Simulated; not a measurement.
**Sb_Al in Al2O3 (R-3c): charge-transition levels and formation energies**

Wanted: the transition levels of a substitutional impurity in Al2O3 (R-3c), from a cell of 80 host atoms with 1 Al taken out and 1 Sb put in.

Program: an electronic-structure code. Level of theory: place-levels on PBEsol runs: charge-transition levels and formation energies with image-charge correction and potential alignment at the atomic sites; PAW set soft_1. Results are calculated unless marked as measured.

Experimental background.

“Multi-petahertz electron interference in Cr:Al2O3 solid-state material” (2018, pmc:5906618) quotes from earlier work for Al2O3, alpha (corundum) (high-purity reference sample): band gap (optical band gap of host from absorption) 8.7 eV [literature value quoted for a high-purity sample; optical absorption edge, temperature …].

Most raw output is cut from this account.

**1. Starting point**

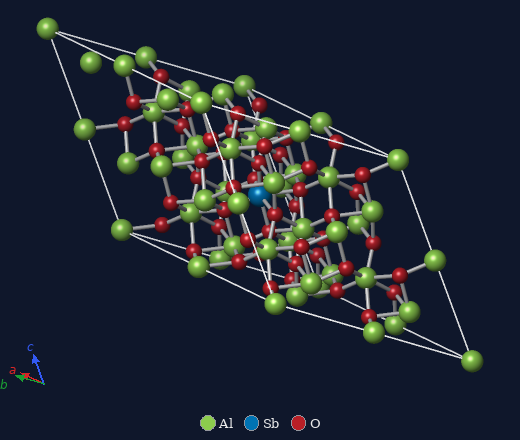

The cell as given, from a free direction (aluminium green, antimony blue, oxygen red). Bonds to atoms that aren't drawn are left out. Some periodic images of atoms are drawn too.

The cell holds 80 atoms: 31 Al, 1 Sb and 48 O. Its edges and angles: a = 10.278 Å, b = 10.278 Å, c = 10.278 Å, α = 55.3°, β = 55.3°, γ = 55.3°. It derives from Al2O3 (space group R-3c). Nearest the centre at fractional (0.426, 0.426, 0.426): Sb2 at 0.00 Å, O49 at 1.86 Å, O20 at 1.86 Å, O26 at 1.86 Å, O47 at 1.97 Å, O25 at 1.97 Å, O18 at 1.97 Å, Al1 at 2.66 Å.

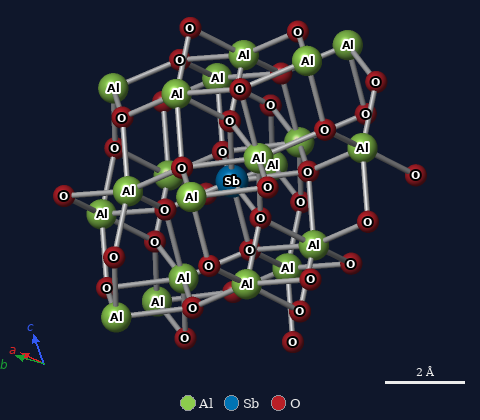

The atoms within 5 Å of the centre.

Known beforehand: the electronic dielectric constant, (3.29, 3.29, 3.26), and the static one, (9.66, 9.66, 11.75), from a response run on this crystal (DFPT, PBEsol) at that run's own cell.

The cell's shortest repeat is 9.5 Å.

**2. The runs of each charge state**

A transition level is the Fermi level at which two charge states cost the same, so each charge needs its own total energy, at its own relaxed structure.

Each atom starts 0.05 Å or so off its site in a random direction: a symmetric start keeps its symmetry, and would miss off-centre moves and Jahn–Teller distortions. Forces are taken at one point at (¼, ¼, ¼). The cell holds 1 electron more than the neutral one, with a uniform background that keeps it neutral on the whole. The electron count is odd, so at least one spin is unpaired; this run locks the moment at 1 μB.

The sampling was tested on the host first: at the k-points planned (1x1x1 shifted 0.25 0.25 0.25) its energy lies 0.004 eV an atom from the dense-mesh value, under the bound of 0.02 eV set for this test; that bounds the host's error, not the defect's.

One state's input; the others differ in charge, spin, start and seed, and in occupations where the table says so.

Input file qm1_M1.relax/input.yaml:

```yaml
crystal:
  lattice:
    - [4.77330533, 2.75586912, 8.67524507]
    - [-4.77330533, 2.75586912, 8.67524507]
    - [0.0, -5.51173823, 8.67524507]
  atoms:
    - { symbol: Al, position: [0.3239766, 0.3239766, 0.3239766] }
    - { symbol: Sb, position: [0.4260234, 0.4260234, 0.4260234] }
[... 8 atom lines left out ...]
    - { symbol: Al, position: [0.3239766, 0.3239766, 0.8239766] }
[... 4 atom lines left out ...]
    - { symbol: O, position: [0.47208415, 0.125, 0.77791585] }
[... 1 atom line left out ...]
    - { symbol: O, position: [0.375, 0.22208415, 0.52791585] }
[... 1 atom line left out ...]
    - { symbol: O, position: [0.27791585, 0.47208415, 0.625] }
    - { symbol: Al, position: [0.3239766, 0.8239766, 0.3239766] }
[... 3 atom lines left out ...]
    - { symbol: O, position: [0.22208415, 0.52791585, 0.375] }
    - { symbol: O, position: [0.47208415, 0.625, 0.27791585] }
[... 2 atom lines left out ...]
    - { symbol: O, position: [0.125, 0.77791585, 0.47208415] }
[... 3 atom lines left out ...]
    - { symbol: Al, position: [0.0739766, 0.5739766, 0.5739766] }
[... 4 atom lines left out ...]
    - { symbol: O, position: [0.375, 0.72208415, 0.52791585] }
[... 2 atom lines left out ...]
    - { symbol: Al, position: [0.8239766, 0.3239766, 0.3239766] }
[... 5 atom lines left out ...]
    - { symbol: O, position: [0.52791585, 0.375, 0.22208415] }
[... 1 atom line left out ...]
    - { symbol: O, position: [0.625, 0.27791585, 0.47208415] }
    - { symbol: O, position: [0.77791585, 0.47208415, 0.125] }
[... 2 atom lines left out ...]
    - { symbol: Al, position: [0.5739766, 0.0739766, 0.5739766] }
[... 3 atom lines left out ...]
    - { symbol: O, position: [0.52791585, 0.375, 0.72208415] }
[... 5 atom lines left out ...]
    - { symbol: Al, position: [0.5739766, 0.5739766, 0.0739766] }
[... 1 atom line left out ...]
    - { symbol: O, position: [0.72208415, 0.52791585, 0.375] }
[... 14 atom lines left out ...]
    - { symbol: O, position: [0.77791585, 0.97208415, 0.625] }
  host:
    repeats: [2, 2, 2]
    atoms:
      - { symbol: Al, position: [0.6479532, 0.6479532, 0.6479532] }
      - { symbol: Al, position: [0.8520468, 0.8520468, 0.8520468] }
      # ... 8 more atoms of the perfect host
total_charge: -1
basis:
  ecutwfc: 420
  xc_grid: 2
hamiltonian:
  xc: pbesol
  pseudopotentials: { kind: paw, paw: { folder: soft_1 }, xc_functional: pbe }
kpoints:
  mp_grid: { grid: [1, 1, 1], shift: [0.25, 0.25, 0.25] }
magnetization:
  spin_polarized: true
  initial_magnetization: 1
  spin_locking: { lock_magnetization: hard }
scf:
  occupations: { method: fixed }
  max_iter: 60
output:
  forces: true
  charged_corrections:
    epsilon: [3.29, 3.29, 3.26]
    static_epsilon: [9.66, 9.66, 11.75]
    defect_position: [0.426023, 0.426023, 0.426023]
relax:
  f_tol: 0.02
  max_steps: 80
  random_displacement: { amplitude: 0.05, seed: 5410 }
checkpoint:
  write: "../qm1_M1.relax.run"
  compress: false
  write_wavefunctions: true
  write_every: 100000
```

Command:

```
dft run input.yaml --threads 4 --pin off --max-ram 7536MiB --backend cpu --events-out ev --progress --plain --runs-dir out
```

The relaxed structure is kept and the sampling changed to a 2×2×2 shifted mesh.

The run of this state that the levels use, under PBEsol:

Input file qm1_M1.point/input.yaml:

```yaml
crystal:
  checkpoint: "../qm1_M1.relax.run"
  host: checkpoint
total_charge: -1
basis:
  ecutwfc: 420
  xc_grid: 2
hamiltonian:
  xc: pbesol
  pseudopotentials: { kind: paw, paw: { folder: soft_1 }, xc_functional: pbe }
kpoints:
  mp_grid: { grid: [2, 2, 2], shift: [0.5, 0.5, 0.5] }
magnetization:
  spin_polarized: true
  initial_magnetization: 1
  spin_locking: { lock_magnetization: hard }
scf:
  occupations: { method: fermi_dirac, width: 0.01 }
  max_iter: 60
output:
  forces: true
  eigenvalues: true
  charged_corrections:
    epsilon: [3.29, 3.29, 3.26]
    static_epsilon: [9.66, 9.66, 11.75]
    defect_position: [0.426023, 0.426023, 0.426023]
  eigenstates: { localisation: true }
  populations: true
  efg: {}
checkpoint:
  read: "../qm1_M1.relax.run"
  write: "../qm1_M1.point.run"
  compress: false
  write_wavefunctions: false
  write_every: 100000
```

Relaxations under PBEsol at one point at (¼, ¼, ¼); times on 4 threads of Arm Neoverse V2, shared host:

```
charge  moment (μB)  occupations    outcome  steps  largest displacement against the far atoms (Å)     time
    −1            1        fixed  converged      9                                            0.60  2.3 min
     0            0        fixed  converged      6                                            0.37     50 s
    +1            1        fixed  converged      5                                            0.25     76 s
    +2            0        fixed  converged      5                                            0.16     40 s
```

Single points under PBEsol at a 2×2×2 shifted mesh; times on 4 threads of Arm Neoverse V2, shared host:

```
charge  moment (μB)  occupations    outcome     time
    −1            1  fermi-dirac  converged  2.1 min
     0            0  fermi-dirac  converged     32 s
    +1            1  fermi-dirac  converged     83 s
    +2            0  fermi-dirac  converged     33 s
```

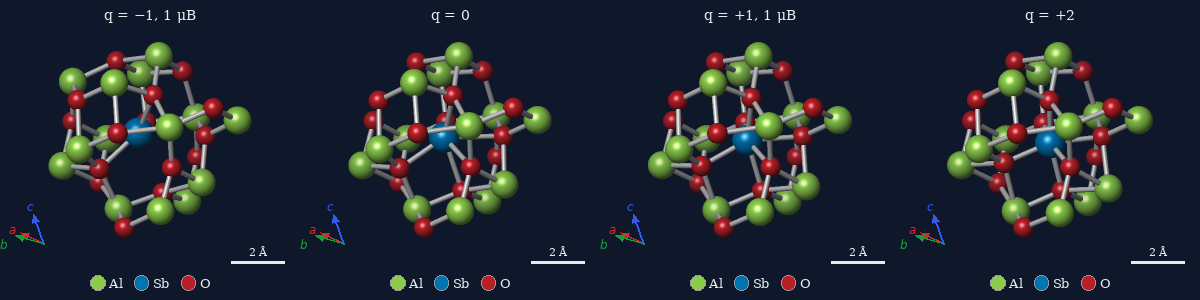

The structures near the centre after relaxation with PBEsol, by charge.

Distances (Å) from Sb2 to the nearest atoms after relaxation with PBEsol:

```
charge  moment (μB)      1.      2.      3.      4.      5.      6.
    −1            1  O 2.08  O 2.08  O 2.08  O 2.59  O 2.59  O 2.59
     0            0  O 2.10  O 2.10  O 2.10  O 2.27  O 2.27  O 2.27
    +1            1  O 2.03  O 2.03  O 2.03  O 2.13  O 2.13  O 2.13
    +2            0  O 1.93  O 1.93  O 1.93  O 2.01  O 2.01  O 2.01
```

**3. Placing the levels, PBEsol**

A charged cell interacts with its images and the background, and its potential has another zero than the host's. place-levels removes the first by a point-charge model, screened by the static dielectric constant since the ions have relaxed around the charge, and the second by comparing potentials at atoms far from the defect.

The host is a run of the defect-free crystal in the same cutoffs, grids and k-points, so that basis and sampling errors cancel in part in the differences. The host is run in a cell of 10 atoms on a matching mesh. Its band edges are searched through the zone by a band path, so the gap is smaller than, or equal to, that on the mesh. Chemical potentials are energies per atom of Al (fcc) and Sb (A7 rhombohedral), run with the same functional and cutoff.

Input file levels.point.yaml:

```yaml
host:
  run: host.point.run
states: [qm1_M1.point.run, q0.point.run, qp1_M1.point.run, qp2.point.run]
geometry_from:
  qm1_M1.point.run: qm1_M1.relax.run
  q0.point.run: q0.relax.run
  qp1_M1.point.run: qp1_M1.relax.run
  qp2.point.run: qp2.relax.run
  host.point.run: host.relax.run
chemical_potentials:
  Al:
    energy: -524.554572
    dataset: <sha256 of the dataset>
  Sb:
    energy: -6408.164209
    dataset: <sha256 of the dataset>
epsilon: [3.29, 3.29, 3.26]
static_epsilon: [9.66, 9.66, 11.75]
vertical:
  - { from: qm1_M1.point.run, to: qm1_M1.point_neutral.run }
  - { from: qp1_M1.point.run, to: qp1_M1.point_neutral.run }
  - { from: qp2.point.run, to: qp2.point_neutral.run }
```

Command:

```
dft place-levels levels.point.yaml -- --threads 4 --pin off --max-ram 7536MiB
```

Elapsed: 0.54 s, on 4 threads of Arm Neoverse V2, shared host.

Levels between the charges placed, in eV above the valence top:

```
        gap (eV)  (+2/+1)  (+1/0)  (0/−1)
PBEsol      6.04     2.90    2.83    5.74
```

Corrections by state:

```
charge  moment (μB)  image terms and alignment (eV)  band filling (eV)                                ε used  over the lowest of its charge, as the program ranks them, band filling apart (eV)
    +2          0.0                           1.594                  -  principal values (9.66, 9.66, 11.75)                                                                              0.000
    +1          1.0                           0.568                  -  principal values (9.66, 9.66, 11.75)                                                                              0.000
     0          0.0                           0.000                  -                                     -                                                                              0.000
    −1          1.0                          -0.111                  -  principal values (9.66, 9.66, 11.75)                                                                              0.000
```

The charged structures listed were also run neutral, and place-levels reads from each pair, by the potential or the spins, how wide the charge is by which they differ; that can be the carrier of either run.

```
charge  rms radius (Å)  spread where it is widest against the cell (Å)  wide from (Å)  reading
    +2             2.4                                            1.38           1.36     wide
    +1             2.1                                            1.19           1.36   narrow
    −1             1.5                                            0.86           1.36   narrow
```

The neutral runs of these pairs need not share the spin of the lowest neutral state, and very wide values only mean spread over the cell.

From the program's caveats on the states, each cut to its opening words:

- charge +2: it parts from the run at its places by a charge that spreads by about 1.4 Å along one vector (1.4 Å or more is wide), by its potential at epsilon [3.29, 3.29, [...]
- charge +1 (1 μB): its alignment with the host at atomic sites is doubtful: the mean over the far sites moves by -0.0590 eV from their farther parts to their nearer, more than [...]
- charge +1 (1 μB): its displacements don't fall off away from the defect: farther atoms stand 0.013 Å off the host's places
- charge 0: its alignment with the host at atomic sites is doubtful: the mean over the far sites moves by -0.0868 eV from their farther parts to their nearer, more than [...]
- charge 0, −1 (1 μB): its displacements don't fall off away from the defect: farther atoms stand 0.02 Å off the host's places
- charge −1 (1 μB): its alignment with the host at atomic sites is doubtful: the mean over the far sites moves by -0.1084 eV from their farther parts to their nearer, more than [...]

The host's formation energy from the elements is -3.093 eV per atom; it sets how far the chemical potentials can move.

Limit set by the element alone; other compounds of these elements are not counted. Chemical potentials from the elements' reference states: Al 0.00 eV, O -5.15 eV, Sb 0.00 eV. Formation energies (Al-rich), with the Fermi level at the valence top and at the conduction bottom (gap 6.04 eV):

```
charge  at valence top (eV)  at conduction bottom (eV)  correction included (eV)
    +2                 2.28                      14.35                      1.59
    +1                 5.18                      11.21                      0.57
     0                 8.01                       8.01                      0.00
    −1                13.75                       7.71                     -0.11
```

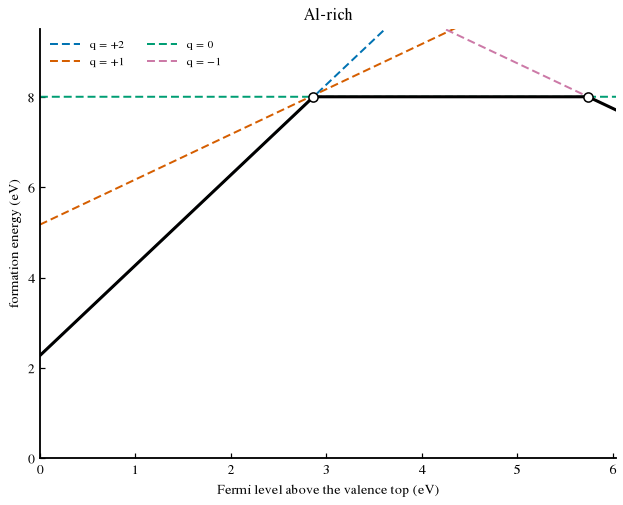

Formation energy against Fermi level; the thick line follows the lowest charge state and circles mark the transition levels.

Limit set by the element alone; other compounds of these elements are not counted. Chemical potentials from the elements' reference states: O 0.00 eV, Al -7.73 eV, Sb 0.00 eV. Formation energy by charge state (O-rich; gap 6.04 eV):

```
charge  at valence top (eV)  at conduction bottom (eV)  correction included (eV)
    +2                -5.46                       6.62                      1.59
    +1                -2.56                       3.48                      0.57
     0                 0.28                       0.28                      0.00
    −1                 6.02                      -0.02                     -0.11
```

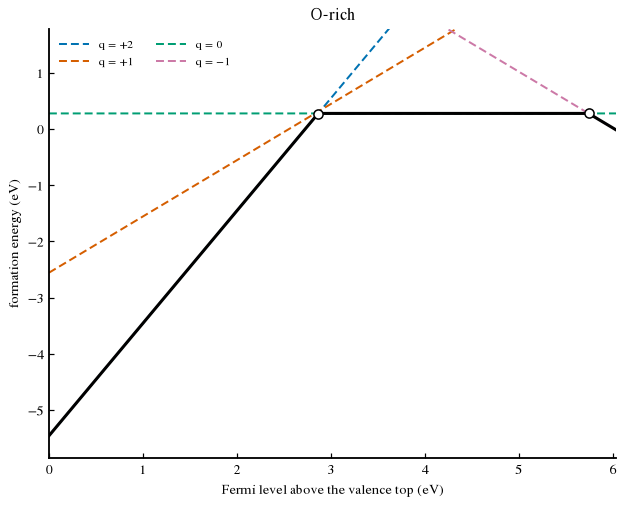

Formation energy against Fermi level; the thick line follows the lowest charge state and circles mark the transition levels.

Charge transition levels, in eV, zero at the valence-band top of the host:

```
       conduction bottom  valence top
Sb_Al               6.04         0.00
```

```
        level  energy (eV)
Sb_Al  (+2/0)         2.87
Sb_Al  (0/−1)         5.74
```

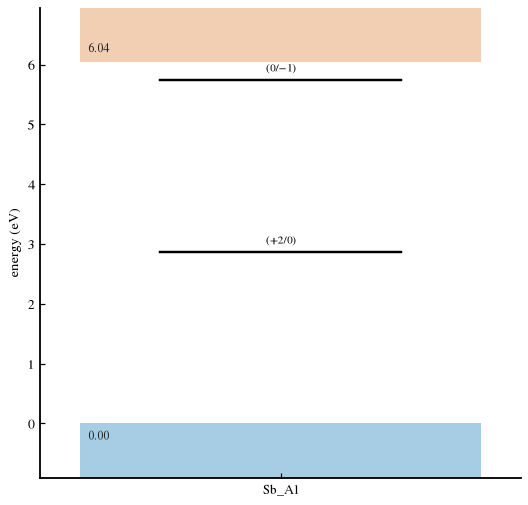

Charge transition levels. Shaded: valence and conduction bands.

**4. Effect of the sampling**

The relaxations' own energies give the levels at their sampling, for comparison.

Input file levels.relax_mesh.yaml:

```yaml
host:
  run: host.relax.run
states: [qm1_M1.relax.run, q0.relax.run, qp1_M1.relax.run, qp2.relax.run]
chemical_potentials:
  Al:
    energy: -524.554572
    dataset: <sha256 of the dataset>
  Sb:
    energy: -6408.164209
    dataset: <sha256 of the dataset>
```

Command:

```
dft place-levels levels.relax_mesh.yaml -- --threads 4 --pin off --max-ram 7536MiB
```

Run time: 0.14 s. Hardware: 4 threads.

Levels between neighbouring charges, in eV above the valence top:

```
                        gap (eV)  (+2/+1)  (+1/0)  (0/−1)
one point at (¼, ¼, ¼)      6.04     2.85    2.75    5.70
  a 2×2×2 shifted mesh      6.04     2.90    2.83    5.74
```

Going from one point at (¼, ¼, ¼) to a 2×2×2 shifted mesh moves the levels that carry no band-filling term by up to 0.08 eV and formation energies against the elements by up to 0.14 eV.

**5. What came out**

| Item | Value |
| --- | --- |
| gap of the host | 6.04 eV (PBEsol) |
| level (plus 2/plus 1) | 2.90 eV above the valence top, not a change between lowest states |
| level (plus 1/0) | 2.83 eV above the valence top, not a change between lowest states |
| level (0/minus 1) | 5.74 eV above the valence top |
| level (plus 2/0) | 2.87 eV above the valence top |
| lowest of the charges placed, just above the valence top (0.02 eV) | +2 |
| lowest of the charges placed, just below the conduction bottom (0.02 eV) | −1 |
| lowest formation energy at mid-gap of the charges run, Al-rich | 8.01 eV |
| lowest formation energy at mid-gap of the charges run, O-rich | 0.28 eV |

Of the charges placed (−1, 0, +1 and +2), the lowest changes at 2.87 eV (+2/0) and 5.74 eV (0/−1) above the valence top, in a gap of 6.04 eV. (+2/0) passes over charge +1, which lies 0.03 eV above the two there; a lower structure or spin state of it, if missed, would change that. Charges above +2 and below −1 were not placed, so these runs say nothing of levels that involve them. States placed: +2 at 0 μB; +1 at 1 μB; 0 at 0 μB; −1 at 1 μB. Other spin states or structures, where not listed, weren't placed. Corrections reach 1.6 eV, so the cell is small for these charges and their levels are rough. Sb is taken at its element; compounds, which aren't counted here, bound the chemical potentials and would shift these formation energies. Going from one point at (¼, ¼, ¼) to a 2×2×2 shifted mesh moves the levels that carry no band-filling term by up to 0.08 eV and formation energies against the elements by up to 0.14 eV. The program doubts the alignment of potentials for at least one state, a sign that the cell is small. Limits: PBEsol makes the gap too small and tends to spread out bound carriers; where a gas molecule sets a chemical potential or the host's formation energy, its binding is uncorrected; spin–orbit coupling, which can matter with heavy atoms, is left out.

Comparison with the measured values:

```
                                                                                                 quantity  measured           PBEsol
band gap (least gap of the host; the measured gap is an optical one, which needn't be the least gap) (eV)       8.7  6.04 (-2.66 eV)
```

Measured values from pmc:5906618 (2018).

**Verdict.** The band gap is off by -2.66 eV: a clear miss. Local and semilocal functionals usually give gaps below the measured ones. An optical gap can lie under the band gap by the exciton's binding. Zero-point and thermal motion shift the measured gap.

[Logs are printed without paths, hosts, clocks, repeated set-up lines and the standing remarks that a program may print on its own settings, such as how far it seeks lower states.]

[Hosts, paths, dates, database ids (printed as entryN), source tags and the programs' standing remarks are cut or masked in the printed files.]

[Where a table of states has a column of steps, it counts the stored structures, which are thinned; the runs took as many ionic steps or more.]

[A defect's name tells the site on which it was built; relaxed atoms can leave that site.]

[For some hosts the program warned that the k-mesh of the response run may be too coarse for force constants and the static dielectric constant; such warnings are not shown here.]
